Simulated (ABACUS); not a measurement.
# Band-structure run of BeTe

The run: band-structure run of BeTe (F-43m, 2 atoms in the cell). Method and program: Kohn-Sham DFT of a periodic cell, PBEsol, GBRV ultrasoft 1.5 PBE, no spin polarisation (ABACUS 3.10.1).

The structure derives from an entry of the Crystallography Open Database. It belongs to a series of runs on one base structure; here: bands on the converged density.

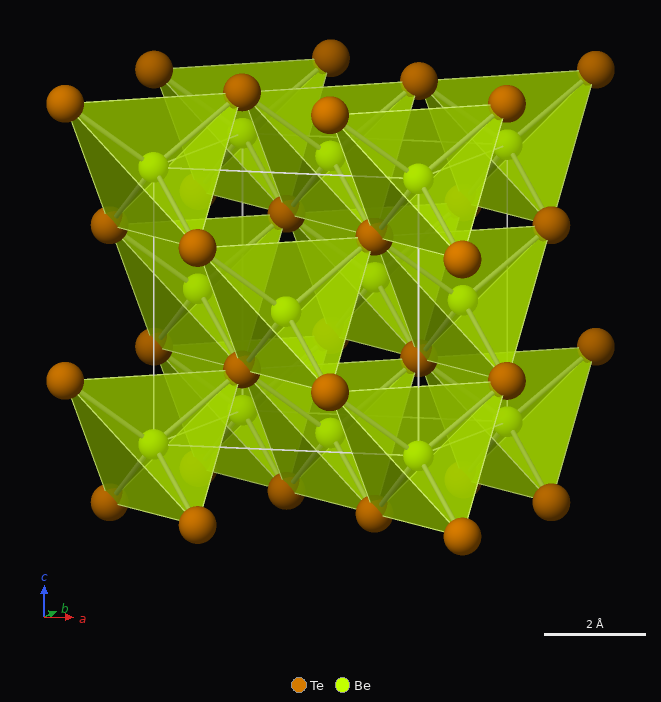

*The structure (polyhedral view of the cell 4 times as large as that of the calculation, set on its symmetry axes, seen slightly off an axis; polyhedra are completed across the faces of the cell).*

The input
```
INPUT_PARAMETERS
suffix              BeTe
calculation         nscf
basis_type          pw
pseudo_dir          ./
symmetry            -1
dft_functional      pbesol
ecutwfc             40.0
pseudo_rcut         10
nspin               1
nbands              15
ks_solver           dav
smearing_method     fd
smearing_sigma      0.00367493
scf_thr             1e-08
scf_nmax            100
mixing_type         broyden
mixing_beta         0.7
ecutrho             320.0
init_chg            file
pw_diag_thr         1e-07
out_band            1
kpar                4
```

File STRU
```
ATOMIC_SPECIES
Te 127.6000 te_pbe_v1.uspp.F.UPF
Be 9.0122 be_pbe_v1.4.uspp.F.UPF

LATTICE_CONSTANT
1.8897261246

LATTICE_VECTORS
0.0000000000 2.7700000000 2.7700000000
2.7700000000 0.0000000000 2.7700000000
2.7700000000 2.7700000000 0.0000000000

ATOMIC_POSITIONS
Cartesian

Te
0.0
1
4.1550000000 4.1550000000 4.1550000000 1 1 1

Be
0.0
1
0.0000000000 0.0000000000 0.0000000000 1 1 1
```

File KPT
```
K_POINTS
12
Line
0.00000000 0.00000000 0.00000000 10 // G
0.50000000 0.00000000 0.50000000 10 // X
0.50000000 0.25000000 0.75000000 10 // W
0.37500000 0.37500000 0.75000000 10 // K
0.00000000 0.00000000 0.00000000 10 // G
0.50000000 0.50000000 0.50000000 10 // L
0.62500000 0.25000000 0.62500000 10 // U
0.50000000 0.25000000 0.75000000 10 // W
0.50000000 0.50000000 0.50000000 10 // L
0.37500000 0.37500000 0.75000000 1 // K
0.62500000 0.25000000 0.62500000 10 // U
0.50000000 0.00000000 0.50000000 1 // X
```

Run on 4 threads of Intel Xeon @ 2.50GHz (Skylake/Cascade Lake), 16 GiB of memory available, shared host.

Command:
```bash
OMP_NUM_THREADS=1 mpirun -np 4 abacus > log
```

The program's output
```
ABACUS v3.10.1

               Atomic-orbital Based Ab-initio Computation at UStc

 ------------------------------------------------------------------------------------

 READING GENERAL INFORMATION
                           global_out_dir = OUT.BeTe/
                           global_in_card = INPUT
                               pseudo_dir = ./
                              orbital_dir =
                                    DSIZE = 4
                                    GSIZE = 1

 READING UNITCELL INFORMATION
                                    ntype = 2
                  lattice constant (Bohr) = 1.88973
              lattice constant (Angstrom) = 1

 READING ATOM TYPE 1
                               atom label = Te
                      L=0, number of zeta = 1
                      L=1, number of zeta = 1
                      L=2, number of zeta = 1
             number of atom for this type = 1

 READING ATOM TYPE 2
                               atom label = Be
                      L=0, number of zeta = 1
                      L=1, number of zeta = 1
                      L=2, number of zeta = 1
             number of atom for this type = 1

                        TOTAL ATOM NUMBER = 2
CARTESIAN COORDINATES ( UNIT =       1.889726124600 Bohr ).
    atom                   x                   y                   z     mag                  vx                  vy                  vz
tauc_Te1            4.1550000000        4.1550000000        4.1550000000  0.0000        0.0000000000        0.0000000000        0.0000000000
tauc_Be1            0.0000000000        0.0000000000        0.0000000000  0.0000        0.0000000000        0.0000000000        0.0000000000

                          Volume (Bohr^3) = 286.857
                             Volume (A^3) = 42.5078

 Lattice vectors: (Cartesian coordinate: in unit of a_0)
                   +0               +2.77               +2.77
                +2.77                  +0               +2.77
                +2.77               +2.77                  +0
 Reciprocal vectors: (Cartesian coordinate: in unit of 2 pi/a_0)
            -0.180505           +0.180505           +0.180505
            +0.180505           -0.180505           +0.180505
            +0.180505           +0.180505           -0.180505
 The esolver type has been set to : ksdft_pw

                PAO radial cut off (Bohr) = 10

 Read in pseudopotential file is te_pbe_v1.uspp.F.UPF
                     pseudopotential type = US
          exchange-correlation functional = PBE
                 nonlocal core correction = 1
                        valence electrons = 6
                                     lmax = 2
                           number of zeta = 2
                     number of projectors = 5
                           L of projector = 0
                           L of projector = 0
                           L of projector = 1
                           L of projector = 1
                           L of projector = 2
 XC functional updated to : pbesol
          exchange-correlation functional = PBESOL
                PAO radial cut off (Bohr) = 10

 Read in pseudopotential file is be_pbe_v1.4.uspp.F.UPF
                     pseudopotential type = US
          exchange-correlation functional = PBE
                 nonlocal core correction = 0
                        valence electrons = 4
                                     lmax = 2
                           number of zeta = 3
                     number of projectors = 6
                           L of projector = 0
                           L of projector = 0
                           L of projector = 0
                           L of projector = 1
                           L of projector = 1
                           L of projector = 2
 XC functional updated to : pbesol
          exchange-correlation functional = PBESOL
     initial pseudo atomic orbital number = 9

 SETUP THE ELECTRONS NUMBER
            electron number of element Te = 6
      total electron number of element Te = 6
            electron number of element Be = 4
      total electron number of element Be = 4
            AUTOSET number of electrons:  = 10
                           occupied bands = 5
                                   NBANDS = 15
                                   NLOCAL = 18

%%%%%%%%%%%%%%%%%%%%%%%%%%%%%%%%%%%%%%%%%%%%%%%%%%%%%%%%%%%%%%%%%%%%%%%%%%%%%%%%%%%%%%%%%%%%%%%%%%%%%%%%%%
 Warning: the number of valence electrons in pseudopotential > 2 for Be: [He] 2s2
 Pseudopotentials with additional electrons can yield (more) accurate outcomes, but may be less efficient.
 If you're confident that your chosen pseudopotential is appropriate, you can safely ignore this warning.
%%%%%%%%%%%%%%%%%%%%%%%%%%%%%%%%%%%%%%%%%%%%%%%%%%%%%%%%%%%%%%%%%%%%%%%%%%%%%%%%%%%%%%%%%%%%%%%%%%%%%%%%%%

 SETUP THE PLANE WAVE BASIS
 energy cutoff for charge/potential (unit:Ry) = 160
            fft grid for charge/potential = [ 30, 30, 30 ]
                        fft grid division = [ 1, 1, 1 ]
        big fft grid for charge/potential = [ 45, 45, 45 ]
                                     nbxx = 91125
                                     nrxx = 27000

 SETUP PLANE WAVES FOR CHARGE/POTENTIAL
                    number of plane waves = 9841
                         number of sticks = 595

 PARALLEL PW FOR CHARGE/POTENTIAL
     PROC   COLUMNS(POT)             PW
        1            595           9841
 --------------- sum -------------------
        1            595           9841
                            number of |g| = 151
                                  max |g| = 14.4339
                                  min |g| = 0

 energy cutoff for dense charge/potential (unit:Ry) = 320
      fft grid for dense charge/potential = [ 45, 45, 45 ]
                                     nrxx = 91125

 SETUP PLANE WAVES FOR dense CHARGE/POTENTIAL
                    number of plane waves = 27725
                         number of sticks = 1213

 PARALLEL PW FOR dense CHARGE/POTENTIAL
     PROC   COLUMNS(POT)             PW
        1           1213          27725
 --------------- sum -------------------
        1           1213          27725
                            number of |g| = 299
                                  max |g| = 28.933
                                  min |g| = 0

----------- Double Check Mixing Parameters Begin ------------
mixing_type: broyden
mixing_beta: 0.7
mixing_gg0: 1
mixing_gg0_min: 0.1
mixing_ndim: 8
----------- Double Check Mixing Parameters End ------------

 SETUP K-POINTS
                                    nspin = 1
                                   nkstot = 102
K-POINTS DIRECT COORDINATES
 KPOINTS    DIRECT_X    DIRECT_Y    DIRECT_Z  WEIGHT
       1  0.00000000  0.00000000  0.00000000  1.0000
       2  0.05000000  0.00000000  0.05000000  1.0000
       3  0.10000000  0.00000000  0.10000000  1.0000
       4  0.15000000  0.00000000  0.15000000  1.0000
       5  0.20000000  0.00000000  0.20000000  1.0000
       6  0.25000000  0.00000000  0.25000000  1.0000
       7  0.30000000  0.00000000  0.30000000  1.0000
       8  0.35000000  0.00000000  0.35000000  1.0000
       9  0.40000000  0.00000000  0.40000000  1.0000
      10  0.45000000  0.00000000  0.45000000  1.0000
      11  0.50000000  0.00000000  0.50000000  1.0000
      12  0.50000000  0.02500000  0.52500000  1.0000
      13  0.50000000  0.05000000  0.55000000  1.0000
      14  0.50000000  0.07500000  0.57500000  1.0000
      15  0.50000000  0.10000000  0.60000000  1.0000
      16  0.50000000  0.12500000  0.62500000  1.0000
      17  0.50000000  0.15000000  0.65000000  1.0000
      18  0.50000000  0.17500000  0.67500000  1.0000
      19  0.50000000  0.20000000  0.70000000  1.0000
      20  0.50000000  0.22500000  0.72500000  1.0000
      21  0.50000000  0.25000000  0.75000000  1.0000
      22  0.48750000  0.26250000  0.75000000  1.0000
      23  0.47500000  0.27500000  0.75000000  1.0000
      24  0.46250000  0.28750000  0.75000000  1.0000
      25  0.45000000  0.30000000  0.75000000  1.0000
      26  0.43750000  0.31250000  0.75000000  1.0000
      27  0.42500000  0.32500000  0.75000000  1.0000
      28  0.41250000  0.33750000  0.75000000  1.0000
      29  0.40000000  0.35000000  0.75000000  1.0000
      30  0.38750000  0.36250000  0.75000000  1.0000
[... 72 further k points ...]

           k-point number in this process = 26
       minimum distributed K point number = 25

[... K-POINTS CARTESIAN COORDINATES: 26 rows ...]

[... K-POINTS DIRECT COORDINATES: 26 rows ...]

 SETUP PLANE WAVES FOR WAVE FUNCTIONS
     energy cutoff for wavefunc (unit:Ry) = 40
              fft grid for wave functions = [ 30, 30, 30 ]
                    number of plane waves = 1639
                         number of sticks = 187

 PARALLEL PW FOR WAVE FUNCTIONS
     PROC   COLUMNS(POT)             PW
        1            187           1639
 --------------- sum -------------------
        1            187           1639

 SETUP NONLOCAL PSEUDOPOTENTIALS IN PLANE WAVE BASIS
 Te non-local projectors:
 projector 1 L=0
 projector 2 L=0
 projector 3 L=1
 projector 4 L=1
 projector 5 L=2
 Be non-local projectors:
 projector 1 L=0
 projector 2 L=0
 projector 3 L=0
 projector 4 L=1
 projector 5 L=1
 projector 6 L=2
      TOTAL NUMBER OF NONLOCAL PROJECTORS = 27

 Init Non-Local PseudoPotential table :
 Init Non-Local-Pseudopotential done.

                                     npwx = 1243

 Make real space PAO into reciprocal space.
       max mesh points in Pseudopotential = 771
     dq(describe PAO in reciprocal space) = 0.01
                                    max q = 763

 number of pseudo atomic orbitals for Te is 2
WARNING: norm of atomic wavefunction # 2 of atomic type Te is 0.999973, renormalized

 number of pseudo atomic orbitals for Be is 3
WARNING: norm of atomic wavefunction # 2 of atomic type Be is 0.999961, renormalized
WARNING: norm of atomic wavefunction # 3 of atomic type Be is 0.9985, renormalized

 -------------------------------------------
 NONSELF-CONSISTENT
 -------------------------------------------
                                 init_chg = file
 try to read charge from file
 Read in the charge density: OUT.BeTe//BeTe-CHARGE-DENSITY.restart

 PW ALGORITHM --------------- ION=   1  ELEC=   1--------------------------------
 k(1/102) Iter steps (avg)=13 threshold=1e-07
 k(2/102) Iter steps (avg)=13 threshold=1e-07
 k(3/102) Iter steps (avg)=14 threshold=1e-07
 k(4/102) Iter steps (avg)=13 threshold=1e-07
 k(5/102) Iter steps (avg)=12 threshold=1e-07
 k(6/102) Iter steps (avg)=14 threshold=1e-07
 k(7/102) Iter steps (avg)=18 threshold=1e-07
 k(8/102) Iter steps (avg)=20 threshold=1e-07
 k(9/102) Iter steps (avg)=42 threshold=1e-07
 k(10/102) Iter steps (avg)=21 threshold=1e-07
 k(11/102) Iter steps (avg)=16 threshold=1e-07
 k(12/102) Iter steps (avg)=15 threshold=1e-07
 k(13/102) Iter steps (avg)=17 threshold=1e-07
 k(14/102) Iter steps (avg)=16 threshold=1e-07
 k(15/102) Iter steps (avg)=21 threshold=1e-07
 k(16/102) Iter steps (avg)=22 threshold=1e-07
 k(17/102) Iter steps (avg)=30 threshold=1e-07
 k(18/102) Iter steps (avg)=27 threshold=1e-07
 k(19/102) Iter steps (avg)=33 threshold=1e-07
 k(20/102) Iter steps (avg)=30 threshold=1e-07
 k(21/102) Iter steps (avg)=30 threshold=1e-07
 k(22/102) Iter steps (avg)=31 threshold=1e-07
 k(23/102) Iter steps (avg)=23 threshold=1e-07
 k(24/102) Iter steps (avg)=22 threshold=1e-07
 k(25/102) Iter steps (avg)=19 threshold=1e-07
 k(26/102) Iter steps (avg)=18 threshold=1e-07
[... levels at 26 k points of this process ...]

 Density error is 0.00000000000
                          Error Threshold = 1.00000000000e-07
----------------------------------------------------------
     Energy           Rydberg                 eV
----------------------------------------------------------
 E_KohnSham     -54.5739090678       -742.5161254554
 E_KS(sigma->0) -54.5739090674       -742.5161254503
 E_Harris       -54.5739090678       -742.5161254554
 E_band         -13.2490809053       -180.2629935745
 E_one_elec     -16.2669965608       -221.3238425733
 E_Hartree      7.4467191650         101.3178120500
 E_xc           -19.3037734029       -262.6413111805
 E_Ewald        -26.4498582683       -359.8687837415
 E_entropy(-TS) -0.0000000007        -0.0000000101
 E_descf        0.0000000000         0.0000000000
 E_exx          0.0000000000         0.0000000000
 E_Fermi        0.5009379054         6.8156098582
----------------------------------------------------------

 charge density convergence is achieved
 final etot is -742.51612546 eV
 EFERMI = 6.8156098582 eV

 STATE ENERGY(eV) AND OCCUPATIONS    NSPIN == 1
 1/26 kpoint (Cartesian) = 0.0000 0.0000 0.0000 (1243 pws)
       1       -93.4559      0.0196078
       2       -6.68652      0.0196078
       3        5.95937      0.0196078
       4        5.95937      0.0196078
       5        5.95937      0.0196078
       6        9.51006    7.73975e-26
       7        9.51006    7.73975e-26
       8        9.51006    7.73975e-26
       9        10.1262    3.44254e-31
      10        14.7710    1.55728e-71
      11        16.3913    1.31496e-85
      12        16.3913    1.31496e-85
      13        17.7346        0.00000
      14        17.7346        0.00000
      15        17.7346        0.00000

 2/26 kpoint (Cartesian) = 0.0000 0.018051 0.0000 (1243 pws)
       1       -93.4559      0.0196078
       2       -6.65205      0.0196078
       3        5.73426      0.0196078
       4        5.81185      0.0196078
       5        5.81185      0.0196078
       6        9.41751    4.92727e-25
       7        9.71229    1.35565e-27
       8        9.71229    1.35565e-27
       9        10.3805    2.13039e-33
      10        14.8516    3.10870e-72
      11        15.6950    1.46911e-79
      12        16.4396    5.00645e-86
      13        17.8232        0.00000
      14        17.8232        0.00000
      15        18.3803        0.00000

 3/26 kpoint (Cartesian) = 0.0000 0.036101 0.0000 (1239 pws)
       1       -93.4558      0.0196078
       2       -6.54960      0.0196078
       3        5.17722      0.0196078
       4        5.45015      0.0196078
       5        5.45015      0.0196078
       6        9.21271    2.96127e-23
       7        10.2365    3.79074e-32
       8        10.2365    3.79074e-32
       9        10.9149    4.85485e-38
      10        14.4737    5.95662e-69
      11        15.4068    4.68264e-77
      12        16.5844    2.76502e-87
      13        18.0900        0.00000
      14        18.0900        0.00000
      15        19.1509        0.00000

 4/26 kpoint (Cartesian) = 0.0000 0.054152 0.0000 (1231 pws)
       1       -93.4557      0.0196078
       2       -6.38219      0.0196078
       3        4.46725      0.0196078
       4        5.00401      0.0196078
       5        5.00401      0.0196078
       6        8.95070    5.58861e-21
       7        10.9485    2.48226e-38
       8        10.9485    2.48226e-38
       9        11.2655    4.37466e-41
      10        13.9335    2.93410e-64
      11        15.9011    2.37995e-81
      12        16.8256        0.00000
      13        18.5375        0.00000
      14        18.5375        0.00000
      15        19.7375        0.00000

 5/26 kpoint (Cartesian) = 0.0000 0.072202 0.0000 (1227 pws)
       1       -93.4556      0.0196078
       2       -6.15550      0.0196078
       3        3.70792      0.0196078
       4        4.55460      0.0196078
       5        4.55460      0.0196078
       6        8.66816    1.58999e-18
       7        10.9595    1.98916e-38
       8        11.7604    2.20091e-45
       9        11.7604    2.20089e-45
      10        14.2316    7.54593e-67
      11        16.5555    4.92530e-87
      12        17.1630        0.00000
      13        19.1683        0.00000
      14        19.1683        0.00000
      15        20.3020        0.00000

 6/26 kpoint (Cartesian) = 0.0000 0.090253 0.0000 (1243 pws)
       1       -93.4558      0.0196078
       2       -5.87901      0.0196078
       3        2.95127      0.0196078
       4        4.14285      0.0196078
       5        4.14285      0.0196078
       6        8.39375    3.84516e-16
       7        10.2949    1.17848e-32
       8        12.6237    6.98297e-53
       9        12.6237    6.98297e-53
      10        15.0562    5.19379e-74
      11        17.2820        0.00000
      12        17.5959        0.00000
      13        19.9816        0.00000
      14        19.9816        0.00000
      15        20.9612        0.00000

[... levels at 20 further k points ...]

 --------------------------------------------
 !FINAL_ETOT_IS -742.5161254553651 eV
 --------------------------------------------

 Output bands in file: OUT.BeTe/BANDS_1.dat
```

Standard output
```
ABACUS v3.10.1

               Atomic-orbital Based Ab-initio Computation at UStc

 dft_functional readin is: pbesol
 dft_functional in pseudopot file is: PBE
 Please make sure this is what you need
 dft_functional readin is: pbesol
 dft_functional in pseudopot file is: PBE
 Please make sure this is what you need

%%%%%%%%%%%%%%%%%%%%%%%%%%%%%%%%%%%%%%%%%%%%%%%%%%%%%%%%%%%%%%%%%%%%%%%%%%%%%%%%%%%%%%%%%%%%%%%%%%%%%%%%%
 Warning: the number of valence electrons in pseudopotential > 2 for Be: [He] 2s2
 Pseudopotentials with additional electrons can yield (more) accurate outcomes, but may be less efficient.
 If you're confident that your chosen pseudopotential is appropriate, you can safely ignore this warning.
%%%%%%%%%%%%%%%%%%%%%%%%%%%%%%%%%%%%%%%%%%%%%%%%%%%%%%%%%%%%%%%%%%%%%%%%%%%%%%%%%%%%%%%%%%%%%%%%%%%%%%%%%

 UNIFORM GRID DIM        : 30 * 30 * 30
 UNIFORM GRID DIM(BIG)   : 45 * 45 * 45
 UNIFORM GRID DIM(DENSE) : 45 * 45 * 45
 ---------------------------------------------------------
 ---------------------------------------------------------
 SPIN    KPOINTS         PROCESSORS  THREADS
 1       102             4           4
 ---------------------------------------------------------
 Use plane wave basis
 ---------------------------------------------------------
 ELEMENT NATOM       XC
 Te      1
 Be      1
 ---------------------------------------------------------
 Initial plane wave basis and FFT box
 ---------------------------------------------------------
 -------------------------------------------
 NONSELF-CONSISTENT :
 -------------------------------------------
 START CHARGE      : file
 ITER       ETOT/eV          EDIFF/eV         DRHO     TIME/s
 DA1     -7.42516125e+02   0.00000000e+00   0.0000e+00   6.07
```

Summary

- outcome: converged
- space group (tolerance 0.01 Å): F-43m (216)
- electrons treated: 10
- Fermi energy of the self-consistent step: 6.798 eV
- gap on the band path: 1.68 eV
- wall time: 8.2 s (CPU time 32 s)
- peak memory: 0.52 GiB
